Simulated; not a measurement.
Geometry relaxation of C3H11GeN

The run: geometry relaxation of C3H11GeN. Method and program: RKS PBE0-D4/def2-SVP.

The geometry: GFN2-xTB start. Figures and captions count atoms from 1; the log counts them from 0 in places.

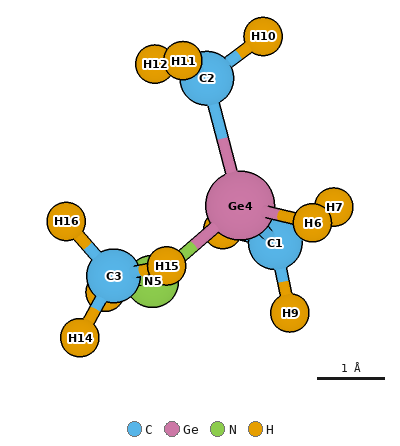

Fig. 1: The starting structure (ball-and-stick view, seen at a tilt; atoms are numbered from 1 in the order of the input). Sticks mark near contacts. Bond lengths as drawn: C–Ge 1.97 to 1.99 Å, C–H 1.08 to 1.10 Å, C–N 1.45 Å, Ge–H 1.51 Å, Ge–N 1.83 Å and H–N 1.01 Å.

The input:
```yaml
crystal:
  periodic: [false, false, false]
  atoms:
    - {symbol: C, position_ang: [2.260720, 0.362040, -0.353590]}
    - {symbol: C, position_ang: [-0.685510, 1.827970, -0.296750]}
    - {symbol: C, position_ang: [-1.557610, -1.746670, 0.433070]}
    - {symbol: Ge, position_ang: [0.427590, 0.317610, 0.375170]}
    - {symbol: N, position_ang: [-0.238280, -1.342680, -0.014840]}
    - {symbol: H, position_ang: [0.421220, 0.339010, 1.889760]}
    - {symbol: H, position_ang: [2.779530, 1.261520, -0.036160]}
    - {symbol: H, position_ang: [2.244300, 0.349510, -1.440200]}
    - {symbol: H, position_ang: [2.827400, -0.498080, -0.011300]}
    - {symbol: H, position_ang: [-0.291860, 2.780100, 0.043410]}
    - {symbol: H, position_ang: [-1.709850, 1.740020, 0.055300]}
    - {symbol: H, position_ang: [-0.698940, 1.835120, -1.384030]}
    - {symbol: H, position_ang: [-0.078980, -1.652080, -0.964170]}
    - {symbol: H, position_ang: [-1.644080, -2.834880, 0.401110]}
    - {symbol: H, position_ang: [-1.681950, -1.420300, 1.464550]}
    - {symbol: H, position_ang: [-2.373690, -1.318200, -0.161350]}
basis:
  gaussian: {orbitals: def2-SVP}
hamiltonian: {xc: pbe0, dispersion: d4}
scf: {lower_state_search: "off"}
output: {orbitals: {seedname: orbitals}}
relax: {f_tol: 0.02, max_steps: 100}
```

Hardware: 4 threads of Arm Neoverse V1, 23 GiB of memory available, shared host.

Launched with:
```bash
dft run in.yaml --threads 4 --pin off --events-out ev --progress --plain --max-ram 4787MiB
```

What the program printed:
```
Functional definition: PBE0
  name "PBE0"
  cite "Adamo & Barone, J. Chem. Phys. 110, 6158 (1999) doi:10.1063/1.478522"
  cite "Perdew, Burke & Ernzerhof, Phys. Rev. Lett. 77, 3865 (1996) doi:10.1103/PhysRevLett.77.3865"
  parent pbe
  parameter a = 0.25
  parameter kappa = 0.804
  parameter beta = 0.06672455060314922
  exchange = (1 - a)*pbe_x(kappa = kappa, mu = beta*pi^2/3) + a*exact_x
  correlation = pbe_c(beta = beta)
these checks for a lower state are left out or cut short: stability, starts, cluster_reference, orbital_swaps, neighbouring_geometries, increment
1590 factors; integrals over basis functions are off by at most 3.7e-4 eV
mean field evaluation 1: about -61263.7150 eV, gradient 7.3e1 eV
mean field evaluation 2: about -61258.2618 eV, gradient 8.6e1 eV
mean field evaluation 4: about -61275.5838 eV, gradient 3.4e0 eV
mean field evaluation 8: about -61275.6270 eV, gradient 1.6e-1 eV
mean field evaluation 16: about -61275.6271 eV, gradient 1.3e-5 eV
mean field -61275.62706962 eV, -2251.8377606966 hartree, gradient 2.2e-6 eV, S^2 0.000000; 0 other end points of the search recorded, 0 dependent functions left out
the calculation of the forces begins
reference -61275.62710131 eV, -2251.8377618615 hartree; 34, 34 occupied and 109, 109 virtual orbitals, 1590 factors
relax step   1: F+E_penalty+E_count = -61275.89573712 eV  Δ(F+E_penalty+E_count) = +0.000e0 eV  max|allowed force component| = 7.689e-1 eV/Å  Δτ_max = 0.0000 Å  (16 SCF iters, accepted)
these checks for a lower state are left out or cut short: stability, starts, cluster_reference, orbital_swaps, neighbouring_geometries, increment
1590 factors; integrals over basis functions are off by at most 3.9e-4 eV
mean field -61275.69125614 eV, -2251.8401195077 hartree, gradient 1.8e-6 eV, S^2 0.000000; 0 other end points of the search recorded, 0 dependent functions left out
the calculation of the forces begins
reference -61275.69128764 eV, -2251.8401206656 hartree; 34, 34 occupied and 109, 109 virtual orbitals, 1590 factors
relax step   2: F+E_penalty+E_count = -61275.96144666 eV  Δ(F+E_penalty+E_count) = -6.571e-2 eV  max|allowed force component| = 3.773e-1 eV/Å  Δτ_max = 0.0654 Å  (19 SCF iters, accepted)
these checks for a lower state are left out or cut short: stability, starts, cluster_reference, orbital_swaps, neighbouring_geometries, increment
1590 factors; integrals over basis functions are off by at most 4.0e-4 eV
mean field evaluation 32: about -61275.6984 eV, gradient 1.3e-6 eV
mean field -61275.69835250 eV, -2251.8403802942 hartree, gradient 1.3e-6 eV, S^2 0.000000; 0 other end points of the search recorded, 0 dependent functions left out
the calculation of the forces begins
reference -61275.69838400 eV, -2251.8403814520 hartree; 34, 34 occupied and 109, 109 virtual orbitals, 1590 factors
relax step   3: F+E_penalty+E_count = -61275.96860999 eV  Δ(F+E_penalty+E_count) = -7.163e-3 eV  max|allowed force component| = 1.706e-1 eV/Å  Δτ_max = 0.0175 Å  (19 SCF iters, accepted)
these checks for a lower state are left out or cut short: stability, starts, cluster_reference, orbital_swaps, neighbouring_geometries, increment
1590 factors; integrals over basis functions are off by at most 4.0e-4 eV
mean field -61275.69930520 eV, -2251.8404153053 hartree, gradient 2.6e-6 eV, S^2 0.000000; 0 other end points of the search recorded, 0 dependent functions left out
the calculation of the forces begins
reference -61275.69933668 eV, -2251.8404164624 hartree; 34, 34 occupied and 109, 109 virtual orbitals, 1590 factors
relax step   4: F+E_penalty+E_count = -61275.96965992 eV  Δ(F+E_penalty+E_count) = -1.050e-3 eV  max|allowed force component| = 4.875e-2 eV/Å  Δτ_max = 0.0110 Å  (13 SCF iters, accepted)
these checks for a lower state are left out or cut short: stability, starts, cluster_reference, orbital_swaps, neighbouring_geometries, increment
1590 factors; integrals over basis functions are off by at most 4.0e-4 eV
mean field -61275.69964039 eV, -2251.8404276233 hartree, gradient 1.4e-6 eV, S^2 0.000000; 0 other end points of the search recorded, 0 dependent functions left out
the calculation of the forces begins
reference -61275.69967187 eV, -2251.8404287804 hartree; 34, 34 occupied and 109, 109 virtual orbitals, 1590 factors
relax step   5: F+E_penalty+E_count = -61275.96999833 eV  Δ(F+E_penalty+E_count) = -3.384e-4 eV  max|allowed force component| = 1.194e-2 eV/Å  Δτ_max = 0.0269 Å  (18 SCF iters, accepted)
```

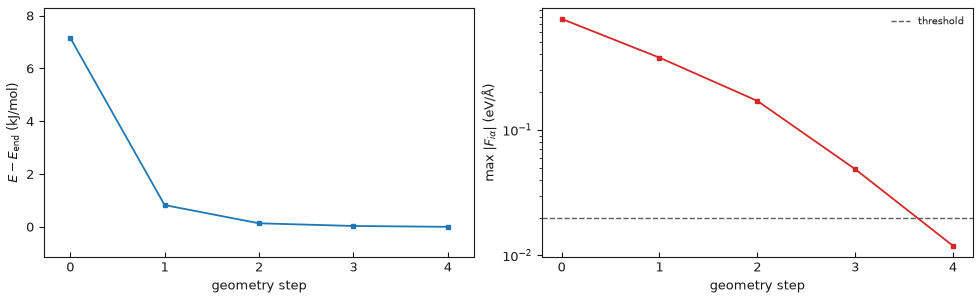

Fig. 2: Progress of the relaxation, step by step (the first geometry is step 0 here and step 1 in the log).

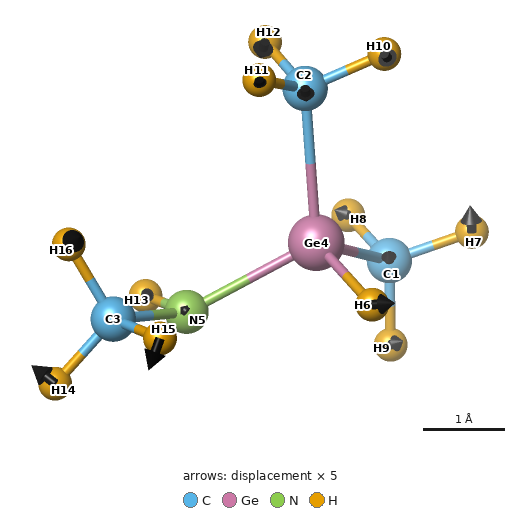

Fig. 3: The starting structure with the displacements as black arrows, magnified 5 times (ball-and-stick view, seen at a tilt). The two geometries are laid on each other by the best rigid fit. H15 moves most after the best rigid fit: 0.085 Å. By element the largest moves are H 0.085 Å, C 0.049 Å, N 0.020 Å, Ge 0.014 Å. Distances before and after: C2–Ge4 1.993 → 1.960 Å, Ge4–H6 1.515 → 1.547 Å, C1–Ge4 1.973 → 1.948 Å, C2–H10 1.085 → 1.101 Å. Among the angles that change: N5–Ge4–H6 103.0° → 105.6°, C3–N5–H13 110.4° → 112.6°, H14–C3–H15 108.5° → 106.4°. Over 4 geometry steps the energy falls by 7.17 kJ/mol. The largest force component goes from 0.77 to 0.012 eV/Å. (Atoms are counted from 1 in the order of the input.)

```
Total energy: -61275.97002982 eV, -2251.8503642516 hartree
Atom 0 at     2.232706     0.382675    -0.347545 Å, force     0.000181     0.000837     0.000375 eV/Å
Atom 1 at    -0.648367     1.797641    -0.303950 Å, force    -0.001044    -0.005503    -0.002306 eV/Å
Atom 2 at    -1.557506    -1.744881     0.423343 Å, force    -0.003468     0.001858    -0.010703 eV/Å
Atom 3 at     0.430261     0.314553     0.388144 Å, force     0.004171     0.000304     0.003719 eV/Å
Atom 4 at    -0.249490    -1.343028    -0.031378 Å, force     0.001378     0.010808     0.011256 eV/Å
Atom 5 at     0.439118     0.381024     1.933289 Å, force     0.001089     0.001968    -0.001230 eV/Å
Atom 6 at     2.735919     1.315651    -0.053875 Å, force     0.000314     0.001282    -0.001802 eV/Å
Atom 7 at     2.202204     0.343584    -1.447163 Å, force     0.000532    -0.001052     0.000321 eV/Å
Atom 8 at     2.827311    -0.467121     0.016956 Å, force     0.000930    -0.000501    -0.000598 eV/Å
Atom 9 at    -0.237678     2.763092     0.029582 Å, force    -0.002574     0.000058     0.000605 eV/Å
Atom 10 at    -1.686600     1.725115     0.053184 Å, force     0.001812     0.002778     0.000770 eV/Å
Atom 11 at    -0.659631     1.787447    -1.404536 Å, force     0.000211    -0.000999     0.001714 eV/Å
Atom 12 at    -0.055488    -1.646126    -0.980569 Å, force     0.004381    -0.002581    -0.011938 eV/Å
Atom 13 at    -1.688224    -2.837623     0.337936 Å, force    -0.005385    -0.002435     0.006554 eV/Å
Atom 14 at    -1.672646    -1.500038     1.492497 Å, force    -0.000975    -0.006895     0.004759 eV/Å
Atom 15 at    -2.411880    -1.271956    -0.105936 Å, force    -0.001553     0.000074    -0.001497 eV/Å
Dipole moment:    -0.035936     0.074805    -0.218171 e Å
Checks for a lower state left out: stability, starts, cluster_reference, orbital_swaps, neighbouring_geometries, increment
```

Trajectory as extended XYZ (Å, eV, eV/Å), 5 frames, from step=1 to step=5:
```
16
Properties=species:S:1:pos:R:3:forces:R:3 step=1 energy=-61275.89574
C     2.2607    0.3620   -0.3536   -0.7689   0.0709   0.2444
C    -0.6855    1.8280   -0.2968    0.5282  -0.7348   0.1655
C    -1.5576   -1.7467    0.4331    0.7551   0.3345  -0.2902
Ge    0.4276    0.3176    0.3752    0.1481   0.3414  -0.6050
N    -0.2383   -1.3427   -0.0148   -0.2641  -0.2379  -0.0914
H     0.4212    0.3390    1.8898    0.0409   0.1361   0.5764
H     2.7795    1.2615   -0.0362    0.2066   0.4367   0.1505
H     2.2443    0.3495   -1.4402   -0.0486   0.0051  -0.4866
H     2.8274   -0.4981   -0.0113    0.1805  -0.4227   0.2054
H    -0.2919    2.7801    0.0434    0.2389   0.4623   0.2041
H    -1.7099    1.7400    0.0553   -0.4288  -0.0964   0.1923
H    -0.6989    1.8351   -1.3840    0.0051  -0.0153  -0.4684
H    -0.0790   -1.6521   -0.9642    0.1813  -0.0216  -0.2195
H    -1.6441   -2.8349    0.4011   -0.1457  -0.3620   0.0845
H    -1.6820   -1.4203    1.4646   -0.2206   0.0078   0.4477
H    -2.3737   -1.3182   -0.1613   -0.4080   0.0961  -0.1097
16
Properties=species:S:1:pos:R:3:forces:R:3 step=2 energy=-61275.96145
C     2.2360    0.3861   -0.3504   -0.2108  -0.0696   0.1464
C    -0.6462    1.8022   -0.3052    0.1098  -0.2554   0.1381
C    -1.5611   -1.7499    0.4267    0.3773   0.1423  -0.1400
Ge    0.4306    0.3088    0.3952    0.0661   0.2359  -0.2958
N    -0.2491   -1.3421   -0.0390   -0.2572  -0.1205   0.1024
H     0.4396    0.3819    1.9357   -0.0053  -0.0285   0.0568
H     2.7483    1.3052   -0.0415    0.0438   0.0896   0.0321
H     2.2044    0.3607   -1.4470   -0.0148  -0.0056  -0.1024
H     2.8092   -0.4770    0.0067    0.1187  -0.0785   0.0075
H    -0.2396    2.7617    0.0368    0.0354   0.1238   0.0417
H    -1.6787    1.7140    0.0540   -0.1291   0.0441   0.0152
H    -0.6557    1.7970   -1.4026    0.0057  -0.0163  -0.0962
H    -0.0843   -1.6349   -0.9969    0.0828   0.0350  -0.0158
H    -1.6637   -2.8443    0.3809   -0.0649  -0.1136   0.0238
H    -1.6818   -1.4591    1.4799   -0.0473  -0.0101   0.1060
H    -2.4080   -1.3103   -0.1332   -0.1101   0.0273  -0.0198
16
Properties=species:S:1:pos:R:3:forces:R:3 step=3 energy=-61275.96861
C     2.2361    0.3820   -0.3472   -0.0245  -0.0049   0.0036
C    -0.6492    1.7995   -0.3014    0.0235  -0.0247   0.0057
C    -1.5588   -1.7472    0.4242    0.1494   0.0515  -0.0482
Ge    0.4315    0.3139    0.3851    0.0020   0.0252   0.0479
N    -0.2484   -1.3416   -0.0380   -0.1706  -0.0772   0.0329
H     0.4400    0.3797    1.9316   -0.0009  -0.0105  -0.0193
H     2.7412    1.3111   -0.0428    0.0019  -0.0165  -0.0162
H     2.2000    0.3541   -1.4472    0.0274   0.0030   0.0070
H     2.8266   -0.4756    0.0085   -0.0174   0.0302  -0.0127
H    -0.2365    2.7630    0.0367   -0.0172  -0.0065  -0.0159
H    -1.6882    1.7250    0.0550    0.0279   0.0039  -0.0109
H    -0.6561    1.7884   -1.4022   -0.0141   0.0216   0.0071
H    -0.0693   -1.6386   -0.9929    0.0250   0.0111   0.0216
H    -1.6740   -2.8440    0.3723   -0.0124   0.0068  -0.0029
H    -1.6825   -1.4706    1.4848    0.0054  -0.0074  -0.0115
H    -2.4125   -1.2992   -0.1265   -0.0055  -0.0054   0.0118
16
Properties=species:S:1:pos:R:3:forces:R:3 step=4 energy=-61275.96966
C     2.2332    0.3831   -0.3480    0.0105  -0.0038  -0.0064
C    -0.6471    1.7979   -0.3016   -0.0089   0.0099  -0.0022
C    -1.5580   -1.7458    0.4225    0.0342   0.0081  -0.0018
Ge    0.4309    0.3135    0.3873    0.0052   0.0000   0.0261
N    -0.2493   -1.3430   -0.0343   -0.0488  -0.0231  -0.0092
H     0.4396    0.3760    1.9336    0.0011   0.0026  -0.0173
H     2.7374    1.3145   -0.0494   -0.0034  -0.0126  -0.0072
H     2.2017    0.3494   -1.4482    0.0045   0.0008   0.0151
H     2.8265   -0.4701    0.0121   -0.0058   0.0156  -0.0061
H    -0.2355    2.7631    0.0331   -0.0085  -0.0130  -0.0077
H    -1.6852    1.7253    0.0572    0.0127   0.0042  -0.0064
H    -0.6593    1.7884   -1.4025   -0.0018   0.0031   0.0140
H    -0.0627   -1.6421   -0.9870    0.0147   0.0054   0.0160
H    -1.6798   -2.8419    0.3631   -0.0053   0.0139  -0.0044
H    -1.6810   -1.4775    1.4855    0.0006  -0.0063  -0.0109
H    -2.4117   -1.2908   -0.1233   -0.0010  -0.0046   0.0084
16
Properties=species:S:1:pos:R:3:forces:R:3 step=5 energy=-61275.97000
C     2.2327    0.3827   -0.3475    0.0002   0.0008   0.0004
C    -0.6484    1.7976   -0.3039   -0.0010  -0.0055  -0.0023
C    -1.5575   -1.7449    0.4233   -0.0035   0.0019  -0.0107
Ge    0.4303    0.3146    0.3881    0.0042   0.0003   0.0037
N    -0.2495   -1.3430   -0.0314    0.0014   0.0108   0.0113
H     0.4391    0.3810    1.9333    0.0011   0.0020  -0.0012
H     2.7359    1.3157   -0.0539    0.0003   0.0013  -0.0018
H     2.2022    0.3436   -1.4472    0.0005  -0.0011   0.0003
H     2.8273   -0.4671    0.0170    0.0009  -0.0005  -0.0006
H    -0.2377    2.7631    0.0296   -0.0026   0.0001   0.0006
H    -1.6866    1.7251    0.0532    0.0018   0.0028   0.0008
H    -0.6596    1.7874   -1.4045    0.0002  -0.0010   0.0017
H    -0.0555   -1.6461   -0.9806    0.0044  -0.0026  -0.0119
H    -1.6882   -2.8376    0.3379   -0.0054  -0.0024   0.0066
H    -1.6726   -1.5000    1.4925   -0.0010  -0.0069   0.0048
H    -2.4119   -1.2720   -0.1059   -0.0016   0.0001  -0.0015
```

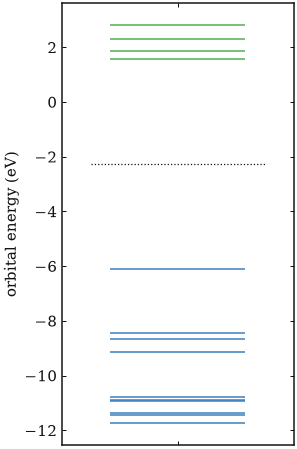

Fig. 4: Orbital energies near the frontier; the dotted line parts filled from empty levels, and levels within 0.02 eV of each other stand side by side. Highest filled −6.11 eV, lowest empty 1.57 eV, 7.68 eV apart.

Key numbers:

```json
{"quantity": "outcome", "value": "converged"}
{"quantity": "total energy", "value": "−61275.9700 eV"}
{"quantity": "mean-field energy", "value": "−61275.6997 eV"}
{"quantity": "dispersion energy", "value": "−0.2704 eV"}
{"quantity": "HOMO", "value": "−6.11 eV"}
{"quantity": "LUMO", "value": "1.57 eV"}
{"quantity": "largest force (length of the vector) at the end", "value": "0.016 eV/Å"}
{"quantity": "dipole moment", "value": "1.12 D"}
{"quantity": "wall time", "value": "13 s (CPU time 45 s)"}
{"quantity": "peak memory", "value": "0.38 GiB"}
```
